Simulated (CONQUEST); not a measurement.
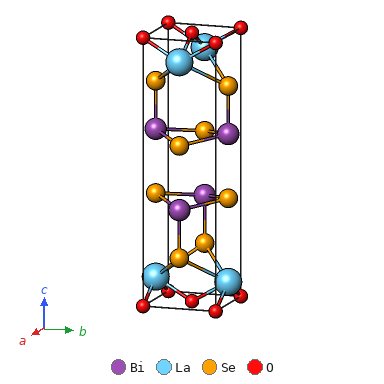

System: LaBiSe₂O, space group P4/nmm (No. 129). The picture shows the conventional cell.

Starting cell:
```cif
data_structure
_symmetry_space_group_name_H-M 'P 1'
_symmetry_Int_Tables_number 1
_cell_length_a 4.1540
_cell_length_b 4.1540
_cell_length_c 14.8437
_cell_angle_alpha 90.000
_cell_angle_beta 90.000
_cell_angle_gamma 90.000
_cell_volume 256.14
loop_
_atom_site_label
_atom_site_type_symbol
_atom_site_fract_x
_atom_site_fract_y
_atom_site_fract_z
_atom_site_occupancy
Bi1 Bi 0.00000 0.50000 0.36734 1
Bi2 Bi 0.50000 0.00000 0.63266 1
La1 La 0.00000 0.50000 0.91834 1
La2 La 0.50000 0.00000 0.08167 1
Se1 Se 0.00000 0.50000 0.60668 1
Se2 Se 0.50000 0.00000 0.39332 1
Se3 Se 0.00000 0.50000 0.18844 1
Se4 Se 0.50000 0.00000 0.81156 1
O1 O 0.50000 0.50000 0.00000 1
O2 O 0.00000 0.00000 0.00000 1
```

Method: DFT in numerical atomic orbitals with pseudopotentials, no spin polarisation; energies at scaled volumes of the given cell, shape and fractions fixed, counted from the fit's minimum, third-order Birch-Murnaghan fit (CONQUEST 1.3). Level: PBE.

```json
{"setting": "k mesh", "value": "7×7×2"}
{"setting": "occupations", "value": "Fermi–Dirac"}
{"setting": "smearing width", "value": "0.05 eV"}
{"setting": "potentials", "value": "PseudoDojo NC PBE"}
{"setting": "program settings", "value": "basis DZP, grid points 48,48,160"}
```

Describe the result: the energy and pressure against volume. The volume takes the values 24.08, 24.59, 25.10, 25.61, 26.13, 26.64, 27.15 Å³/atom.

A third-order Birch–Murnaghan fit gives V0 = 26.62 Å³/atom, B0 = 70.4 GPa and B′ = 4.3. The energy is 63.77 meV/atom at volume 24.08 Å³/atom and 2.22 meV/atom at 27.15 Å³/atom; the lowest computed point is at volume 26.64 Å³/atom (0.03 meV/atom), and no other minimum shows. The pressure falls from 8.81 GPa at volume 24.08 Å³/atom to −1.31 GPa at 27.15 Å³/atom, and changes sign near 26.61 Å³/atom.

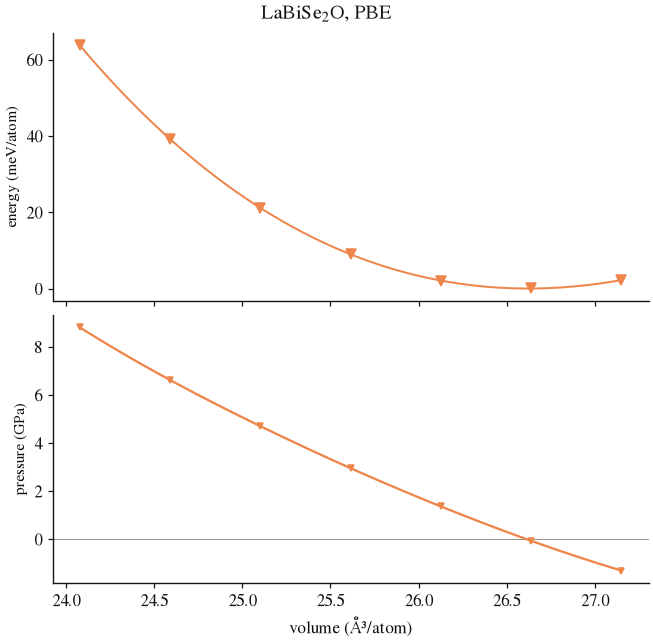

Limits of the calculation: spin-orbit coupling left out, heavy elements; shape and atomic fractions are frozen while scaling, which makes layered, chain and framework solids too stiff.

Cost: the PBE equation of state behind this took 32 min (wall time) on one thread of AMD EPYC 9R45 (Zen 5). The host was shared, so the time is rough.
